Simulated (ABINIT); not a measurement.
# BeS (F-43m): G0W0 in ABINIT against the bands in the self-energy

Wanted: the cheapest bands in the self-energy that holds the gap of BeS (F-43m).

Calculated with ABINIT 10.8.3; PBE and many-body steps on it, plane waves.

The database entry behind the starting cell differs from later determinations by our own check (0.1 to 0.3 % short, probably kX units), so it need not match the best structure at ambient conditions.

**1. The structure**

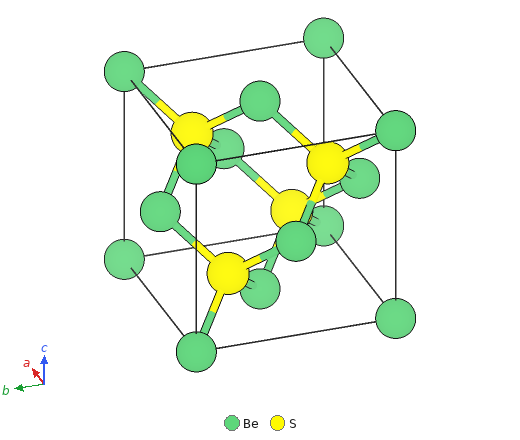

Start, viewed from a free direction; beryllium green, sulfur yellow. This picture shows the conventional cell, with its axes. Bonds to atoms that aren't drawn are left out. Some periodic images of atoms are drawn too.

The cell and positions come from the Crystallography Open Database and are kept as given unless a step says otherwise.

**2. Screening, 4×4×4 mesh, 90 bands, screening to 217.7 eV**

This step: ABINIT 10.8.3; RPA screening on PBE, plane waves, norm-conserving pseudopotentials.

The RPA dielectric matrix is built and inverted for each q.

run.abi

```
acell 3*1.0 Angstrom
rprim 
  0.000000000000 2.425000000000 2.425000000000
  2.425000000000 -0.000000000000 2.425000000000
  2.425000000000 2.425000000000 -0.000000000000
ntypat 2
znucl 4 16
natom 2
typat 1 2
xred 
  0.000000000000 0.000000000000 0.000000000000
  0.250000000000 0.250000000000 0.250000000000
pp_dirpath "pseudos"
pseudos "Be.upf, S.upf"
ecut 38
ngkpt 4 4 4
nshiftk 1
shiftk 0 0 0
kptopt 1
chksymbreak 0
istwfk *1
occopt 1
irdwfk 1
optdriver 3
nband 90
ecuteps 8
inclvkb 2
awtr 1
symchi 1
indata_prefix "in"
outdata_prefix "out"
tmpdata_prefix "tmp"
```

Launch:

```
$ OMP_NUM_THREADS=1 mpirun -n 4 abinit run.abi > log
```

What it wrote:

```text
.Version 10.8.3 of ABINIT. v10.8.2 released Aug 2026.

 Symmetries : space group F-4 3 m (#216); Bravais cF (face-center cubic)
[... echo of the input left out ...]
== DATASET  1 ==================================================================
-   mpi_nproc: 4, omp_nthreads: 1 (-1 if OMP is not activated)

--- !DatasetInfo
iteration_state: {dtset: 1, }
dimensions: {natom: 2, nkpt: 8, mband: 90, nsppol: 1, nspinor: 1, nspden: 1, mpw: 2180, }
cutoff_energies: {ecut:  38.0, pawecutdg:  -1.0, }
electrons: {nelect:   1.00000000E+01, charge:   0.00000000E+00, occopt:   1.00000000E+00, tsmear:   1.00000000E-02, }

 SCREENING: Calculation of the susceptibility and dielectric matrices

 Based on a program developped by R.W. Godby, V. Olevano, G. Onida, and L. Reining.
 Incorporated in ABINIT by V. Olevano, G.-M. Rignanese, and M. Torrent.
.Using double precision arithmetic ; gwpc =  8

[... cell and pseudopotentials left out ...]
--------------------------------------------------------------------------------

 ==== K-mesh for the wavefunctions ====
 Number of points in the irreducible wedge :     8
[... list of points left out ...]
 Together with 24 symmetry operations and time-reversal symmetry
 yields    64 points in the full Brillouin Zone.

 ==== Q-mesh for the screening function ====
 Number of points in the irreducible wedge :     8
[... list of points left out ...]
 Together with 24 symmetry operations and time-reversal symmetry
 yields    64 points in the full Brillouin Zone.

 setmesh: FFT mesh size selected  =    25x   25x   25
          total number of points  =        15625

 vcoul_init : cutoff-mode = AUXILIARY_FUNCTION
 q-points for optical limit:   1
     1)      0.000010    0.000020    0.000030

- screening: taking advantage of time-reversal symmetry
- Maximum band index for partially occupied states nbvw = 5
- Remaining bands to be divided among processors   nbcw = 85
- Number of bands treated by each node ~21

 Number of electrons calculated from density =   10.0000; Expected =   10.0000
 average of density, n =  0.051956
 r_s =    1.6625
 omega_plasma =   21.9874 [eV]

 calculating chi0 at frequencies [eV] :
  1    0.000000E+00    0.000000E+00
  2    0.000000E+00    2.198744E+01

--------------------------------------------------------------------------------
  q-point number  1        q = ( 0.000000, 0.000000, 0.000000) [r.l.u.]
--------------------------------------------------------------------------------
[... chi0 elements left out ...]
 For q-point:  0.000010 0.000020 0.000030
  dielectric constant =   5.7484
  dielectric constant without local fields =   6.6467

  Average fulfillment of the sum rule on Im[epsilon] for q-point    1 :     82.04  [%]
[... wings left out ...]
  q-point number  2        q = ( 0.250000, 0.000000, 0.000000) [r.l.u.]
--------------------------------------------------------------------------------
[... chi0 elements left out ...]
  Average fulfillment of the sum rule on Im[epsilon] for q-point    2 :     87.61  [%]

 [... 6 further q-points ...]
```

Elapsed: 7.5 s, on 4 MPI ranks of Arm Neoverse V1, shared host; peak memory 0.51 GiB; 30 s of CPU time.

This step gave:

```
ε∞ with local fields, on this mesh, along the program's q direction : 5.748
the same without local fields                                       : 6.647
plasma frequency                                                    : 21.99 eV
plane waves in the screening matrix                                 : 181
```

Local fields lower ε∞ by 14 %. On a Γ-centred mesh this coarse the value itself is usually too large, while a short band sum pulls it down.

**3. 13 bands**

This step: G0W0 on PBE, plane waves, norm-conserving pseudopotentials.

run.abi: that of step 2 with these lines changed.

```diff
@@ -23,8 +23,17 @@
 irdwfk 1
-optdriver 3
-nband 90
+optdriver 4
+nband 13
+gwcalctyp 0
+ecutsigx 38
+symsigma 1
+nkptgw 2
+kptgw 
+  0.0000000000 0.0000000000 0.0000000000
+  0.5000000000 0.5000000000 0.0000000000
+bdgw 
+  3 8
+  4 7
 ecuteps 8
-inclvkb 2
-awtr 1
-symchi 1
+irdscr 1
+ppmodel 1
 indata_prefix "in"
```

What it wrote:

```text
.Version 10.8.3 of ABINIT. v10.8.2 released Aug 2026.

 Symmetries : space group F-4 3 m (#216); Bravais cF (face-center cubic)
[... echo of the input left out ...]
== DATASET  1 ==================================================================
-   mpi_nproc: 4, omp_nthreads: 1 (-1 if OMP is not activated)

--- !DatasetInfo
iteration_state: {dtset: 1, }
dimensions: {natom: 2, nkpt: 8, mband: 13, nsppol: 1, nspinor: 1, nspden: 1, mpw: 2180, }
cutoff_energies: {ecut:  38.0, pawecutdg:  -1.0, }
electrons: {nelect:   1.00000000E+01, charge:   0.00000000E+00, occopt:   1.00000000E+00, tsmear:   1.00000000E-02, }

 SIGMA: Calculation of the GW corrections

 Based on a program developped by R.W. Godby, V. Olevano, G. Onida, and L. Reining.
 Incorporated in ABINIT by V. Olevano, G.-M. Rignanese, and M. Torrent.
.Using double precision arithmetic ; gwpc =  8

[... cell and pseudopotentials left out ...]
--------------------------------------------------------------------------------

 ==== K-mesh for the wavefunctions ====
 Number of points in the irreducible wedge :     8
[... list of points left out ...]
 Together with 24 symmetry operations and time-reversal symmetry
 yields    64 points in the full Brillouin Zone.

 ==== Q-mesh for screening function ====
 Number of points in the irreducible wedge :     8
[... list of points left out ...]
 Together with 24 symmetry operations and time-reversal symmetry
 yields    64 points in the full Brillouin Zone.

 vcoul_init : cutoff-mode = AUXILIARY_FUNCTION
 q-points for optical limit:   1
     1)      0.000010    0.000020    0.000030
 setmesh: FFT mesh size selected  =    36x   36x   36
          total number of points  =        46656

 Number of electrons calculated from density =   10.0000; Expected =   10.0000
 average of density, n =  0.051956
 r_s =    1.6625
 omega_plasma =   21.9874 [eV]

 === KS Band Gaps ===
  >>>> For spin  1
   Minimum direct gap =   5.6639 [eV], located at k-point      :   0.0000  0.0000  0.0000
   Fundamental gap    =   3.1135 [eV], Top of valence bands at :   0.0000  0.0000  0.0000
                                       Bottom of conduction at :   0.5000  0.5000  0.0000
 SIGMA fundamental parameters:
 PLASMON POLE MODEL  1
 number of plane-waves for SigmaX                 2109
 number of plane-waves for SigmaC and W            181
 number of plane-waves for wavefunctions          2109
 number of bands                                    13
 number of independent spin polarizations            1
 number of spinorial components                      1
 number of k-points in IBZ                           8
 number of q-points in IBZ                           8
 number of symmetry operations                      24
 number of k-points in BZ                           64
 number of q-points in BZ                           64
 number of frequencies for dSigma/dE                 9
 frequency step for dSigma/dE [eV]                0.25
 number of omega for Sigma on real axis              0
 max omega for Sigma on real axis  [eV]           0.00
 zcut for avoiding poles [eV]                     0.10

 EPSILON^-1 parameters (SCR file):
 dimension of the eps^-1 matrix on file            181
 dimension of the eps^-1 matrix used               181
 number of plane-waves for wavefunctions          2109
 number of bands                                    90
 number of q-points in IBZ                           8
 number of frequencies                               2
 number of real frequencies                          1
 number of imag frequencies                          1

 matrix elements of self-energy operator (all in [eV])

 Perturbative Calculation

--- !SelfEnergy_ee
iteration_state: {dtset: 1, }
kpoint     : [   0.000,    0.000,    0.000, ]
spin       : 1
KS_gap     :    5.664
QP_gap     :    7.571
Delta_QP_KS:    1.907
data: !SigmaeeData |
     Band     E0 <VxcDFT>   SigX SigC(E0)      Z dSigC/dE  Sig(E)    E-E0       E
        3   3.822 -13.734 -16.694   2.913   0.806  -0.240 -13.772  -0.038   3.783
        4   3.822 -13.734 -16.694   2.913   0.806  -0.240 -13.772  -0.038   3.783
        5   3.822 -13.734 -16.694   2.913   0.806  -0.240 -13.772  -0.038   3.783
        6   9.486 -11.063  -5.752  -3.051   0.827  -0.210  -9.195   1.869  11.354
        7   9.486 -11.063  -5.752  -3.051   0.827  -0.210  -9.195   1.869  11.354
        8   9.486 -11.063  -5.752  -3.051   0.827  -0.210  -9.195   1.869  11.354

--- !SelfEnergy_ee
iteration_state: {dtset: 1, }
kpoint     : [   0.500,    0.500,    0.000, ]
spin       : 1
KS_gap     :    5.752
QP_gap     :    7.309
Delta_QP_KS:    1.557
data: !SigmaeeData |
     Band     E0 <VxcDFT>   SigX SigC(E0)      Z dSigC/dE  Sig(E)    E-E0       E
        4   1.183 -12.598 -16.427   3.352   0.794  -0.260 -12.977  -0.379   0.805
        5   1.183 -12.598 -16.427   3.352   0.794  -0.260 -12.977  -0.379   0.805
        6   6.935  -9.342  -5.026  -2.907   0.836  -0.196  -8.164   1.178   8.114
        7   8.740 -10.497  -5.690  -2.936   0.832  -0.203  -8.941   1.556  10.296

== END DATASET(S) ==============================================================
================================================================================

 -outvars: echo values of variables after computation  --------
           etotal      0.0000000000E+00
            nband          13
             nkpt           8
          spgroup         216
 [... the other variables as echoed above ...]

 Calculation completed.
```

The job ended after 2.7 s (4 MPI ranks; peak memory 0.12 GiB; 11 s of CPU time).

Numbers from this step:

```
G0W0 gap on the points computed              : 4.331 eV
starting gap on the mesh                     : 3.113 eV
k of the valence top                         : 0, 0, 0
k of the conduction bottom                   : 0.5, 0.5, 0
Z at the valence top                         : 0.806
Z at the conduction bottom                   : 0.836
least direct G0W0 gap on the computed points : 7.309 eV
```

**4. 26 bands**

The self-energy is evaluated for the states that the input lists, and the levels follow from it, in one-shot runs by the linearised quasiparticle equation.

run.abi: that of step 3 with these lines changed.

```diff
@@ -24,3 +24,3 @@
 optdriver 4
-nband 13
+nband 26
 gwcalctyp 0
```

What it wrote:

```text
.Version 10.8.3 of ABINIT. v10.8.2 released Aug 2026.

 Symmetries : space group F-4 3 m (#216); Bravais cF (face-center cubic)
[... echo of the input left out ...]
== DATASET  1 ==================================================================
-   mpi_nproc: 4, omp_nthreads: 1 (-1 if OMP is not activated)

--- !DatasetInfo
iteration_state: {dtset: 1, }
dimensions: {natom: 2, nkpt: 8, mband: 26, nsppol: 1, nspinor: 1, nspden: 1, mpw: 2180, }
cutoff_energies: {ecut:  38.0, pawecutdg:  -1.0, }
electrons: {nelect:   1.00000000E+01, charge:   0.00000000E+00, occopt:   1.00000000E+00, tsmear:   1.00000000E-02, }

 SIGMA: Calculation of the GW corrections

 Based on a program developped by R.W. Godby, V. Olevano, G. Onida, and L. Reining.
 Incorporated in ABINIT by V. Olevano, G.-M. Rignanese, and M. Torrent.
.Using double precision arithmetic ; gwpc =  8

[... cell and pseudopotentials left out ...]
--------------------------------------------------------------------------------

 ==== K-mesh for the wavefunctions ====
 Number of points in the irreducible wedge :     8
[... list of points left out ...]
 Together with 24 symmetry operations and time-reversal symmetry
 yields    64 points in the full Brillouin Zone.

 ==== Q-mesh for screening function ====
 Number of points in the irreducible wedge :     8
[... list of points left out ...]
 Together with 24 symmetry operations and time-reversal symmetry
 yields    64 points in the full Brillouin Zone.

 vcoul_init : cutoff-mode = AUXILIARY_FUNCTION
 q-points for optical limit:   1
     1)      0.000010    0.000020    0.000030
 setmesh: FFT mesh size selected  =    36x   36x   36
          total number of points  =        46656

 Number of electrons calculated from density =   10.0000; Expected =   10.0000
[...]
number of omega for Sigma on real axis              0
 max omega for Sigma on real axis  [eV]           0.00
 zcut for avoiding poles [eV]                     0.10

 EPSILON^-1 parameters (SCR file):
 dimension of the eps^-1 matrix on file            181
 dimension of the eps^-1 matrix used               181
 number of plane-waves for wavefunctions          2109
 number of bands                                    90
 number of q-points in IBZ                           8
 number of frequencies                               2
 number of real frequencies                          1
 number of imag frequencies                          1

 matrix elements of self-energy operator (all in [eV])

 Perturbative Calculation

--- !SelfEnergy_ee
iteration_state: {dtset: 1, }
kpoint     : [   0.000,    0.000,    0.000, ]
spin       : 1
KS_gap     :    5.664
QP_gap     :    7.497
Delta_QP_KS:    1.833
data: !SigmaeeData |
     Band     E0 <VxcDFT>   SigX SigC(E0)      Z dSigC/dE  Sig(E)    E-E0       E
        3   3.822 -13.734 -16.694   2.162   0.797  -0.254 -14.370  -0.636   3.186
        4   3.822 -13.734 -16.694   2.162   0.797  -0.254 -14.370  -0.636   3.186
        5   3.822 -13.734 -16.694   2.162   0.797  -0.254 -14.370  -0.636   3.186
[...]
--- !SelfEnergy_ee
iteration_state: {dtset: 1, }
kpoint     : [   0.500,    0.500,    0.000, ]
spin       : 1
KS_gap     :    5.752
QP_gap     :    7.248
Delta_QP_KS:    1.496
data: !SigmaeeData |
     Band     E0 <VxcDFT>   SigX SigC(E0)      Z dSigC/dE  Sig(E)    E-E0       E
[...]
6   6.935  -9.342  -5.026  -3.535   0.827  -0.209  -8.696   0.646   7.581
        7   8.740 -10.497  -5.690  -3.657   0.820  -0.219  -9.553   0.944   9.684

== END DATASET(S) ==============================================================
================================================================================

 -outvars: echo values of variables after computation  --------
           etotal      0.0000000000E+00
            nband          26
             nkpt           8
          spgroup         216
 [... the other variables as echoed above ...]

 Calculation completed.
```

It took 3.2 s on 4 MPI ranks; peak memory 0.43 GiB.

This step gave:

- G0W0 gap on the points computed: 4.395 eV
- starting gap on the mesh: 3.113 eV
- k of the valence top: 0, 0, 0
- k of the conduction bottom: 0.5, 0.5, 0
- Z at the valence top: 0.797
- Z at the conduction bottom: 0.827
- least direct G0W0 gap on the computed points: 7.247 eV

The gap on the mesh goes from 3.11 eV to 4.40 eV, a correction of +1.28 eV.

**5. 54 bands**

run.abi: that of step 4 with these lines changed.

```diff
@@ -24,3 +24,3 @@
 optdriver 4
-nband 26
+nband 54
 gwcalctyp 0
```

What it wrote:

```text
.Version 10.8.3 of ABINIT. v10.8.2 released Aug 2026.

 Symmetries : space group F-4 3 m (#216); Bravais cF (face-center cubic)
[... echo of the input left out ...]
== DATASET  1 ==================================================================
-   mpi_nproc: 4, omp_nthreads: 1 (-1 if OMP is not activated)

--- !DatasetInfo
iteration_state: {dtset: 1, }
dimensions: {natom: 2, nkpt: 8, mband: 54, nsppol: 1, nspinor: 1, nspden: 1, mpw: 2180, }
cutoff_energies: {ecut:  38.0, pawecutdg:  -1.0, }
[...]
Band     E0 <VxcDFT>   SigX SigC(E0)      Z dSigC/dE  Sig(E)    E-E0       E
[...]
6   6.935  -9.342  -5.026  -3.792   0.825  -0.213  -8.910   0.432   7.367
        7   8.740 -10.497  -5.690  -3.976   0.818  -0.223  -9.817   0.680   9.420

== END DATASET(S) ==============================================================
================================================================================

 -outvars: echo values of variables after computation  --------
           etotal      0.0000000000E+00
            nband          54
             nkpt           8
          spgroup         216
 [... the other variables as echoed above ...]

 Calculation completed.
```

Run time: 4.4 s. Hardware: 4 MPI ranks; peak memory 0.46 GiB; 17 s of CPU time.

This step gave:

```
G0W0 gap on the points computed              : 4.481 eV
starting gap on the mesh                     : 3.113 eV
k of the valence top                         : 0, 0, 0
k of the conduction bottom                   : 0.5, 0.5, 0
least direct G0W0 gap on the computed points : 7.272 eV
```

Against the run before, the gap moves by +0.086 eV.

**6. 90 bands**

run.abi: that of step 5 with these lines changed.

```diff
@@ -24,3 +24,3 @@
 optdriver 4
-nband 54
+nband 90
 gwcalctyp 0
```

What it wrote:

```text
.Version 10.8.3 of ABINIT. v10.8.2 released Aug 2026.

 Symmetries : space group F-4 3 m (#216); Bravais cF (face-center cubic)
[... echo of the input left out ...]
== DATASET  1 ==================================================================
-   mpi_nproc: 4, omp_nthreads: 1 (-1 if OMP is not activated)

--- !DatasetInfo
iteration_state: {dtset: 1, }
dimensions: {natom: 2, nkpt: 8, mband: 90, nsppol: 1, nspinor: 1, nspden: 1, mpw: 2180, }
cutoff_energies: {ecut:  38.0, pawecutdg:  -1.0, }
[...]
Band     E0 <VxcDFT>   SigX SigC(E0)      Z dSigC/dE  Sig(E)    E-E0       E
[...]
6   6.935  -9.342  -5.026  -3.866   0.824  -0.213  -8.971   0.371   7.306
        7   8.740 -10.497  -5.690  -4.073   0.817  -0.224  -9.897   0.601   9.341

== END DATASET(S) ==============================================================
================================================================================

 -outvars: echo values of variables after computation  --------
           etotal      0.0000000000E+00
            nband          90
             nkpt           8
          spgroup         216
 [... the other variables as echoed above ...]

 Calculation completed.
```

Elapsed: 5.8 s, on 4 MPI ranks; peak memory 0.47 GiB.

This step gave:

```
G0W0 gap on the points computed              : 4.525 eV
starting gap on the mesh                     : 3.113 eV
k of the valence top                         : 0, 0, 0
k of the conduction bottom                   : 0.5, 0.5, 0
least direct G0W0 gap on the computed points : 7.293 eV
```

Against the run before, the gap moves by +0.044 eV.

**7. Side by side**

Times are wall times on 4 MPI ranks of Arm Neoverse V1, shared host, good to a factor of about two. A run's time includes the screening step that it read.

```csv
run,mesh,bands,screening cutoff (eV),DFT gap (eV),gap on the mesh (eV),direct (eV),ε∞ used,time
13 bands,4×4×4,13,217.7,3.113,4.331,7.309,5.75,10 s
26 bands,4×4×4,26,217.7,3.113,4.395,7.247,5.75,11 s
54 bands,4×4×4,54,217.7,3.113,4.481,7.272,5.75,12 s
90 bands,4×4×4,90,217.7,3.113,4.525,7.293,5.75,13 s
```

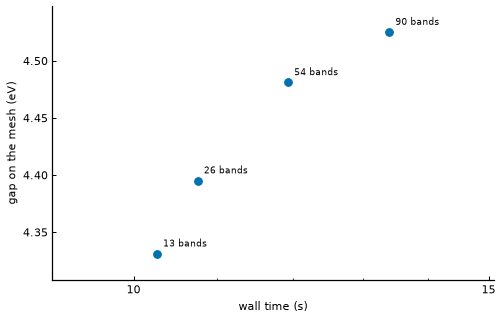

Result against wall time.

**8. Summary of results**

- 13 bands: 4.331 eV
- 26 bands: 4.395 eV
- 54 bands: 4.481 eV
- 90 bands: 4.525 eV
- known limits: not at the basis limit; coarse k mesh

The setting moved: bands in the self-energy. From 13 bands to 90 bands the gap moves by +0.19 eV. The last step still moves it by +0.044 eV. Bands and screening cutoff are coupled, so a series along one setting does not show full convergence. Bands and cutoff are finite, so the gap is not at the basis limit. The miss can reach some tenths of an eV and take either sign; the mesh is an error of its own. In the G0W0 runs levels were corrected at 2 k points alone, so a gap called «on the mesh» is the least over those, and an edge elsewhere would be missed. The 4×4×4 mesh is coarse for this cell, which bears on the long-range parts of exchange and screening.

[Paths, hosts, dates, memory and timing lines, banners, echoed tables and standing remarks are left out of the program output.]

[Logs are printed without paths, hosts, clocks, repeated set-up lines and the standing remarks that a program may print on its own settings, such as how far it seeks lower states.]

[Runs of the session that timed out or met a known fault of the program may be left out.]

[Hosts, paths, dates, database ids (printed as entryN), source tags and the programs' standing remarks are cut or masked in the printed files.]

[G0W0 gaps are taken among the corrected bands and points alone; a level outside them can change the order at an edge.]

[Where the unnamed code stands beside ABINIT at settings called matched, ABINIT's density can come from a denser mesh and the files from another edition; pairs whose starting gaps differed by over 0.03 eV were left out, so agreement reads better than it is.]
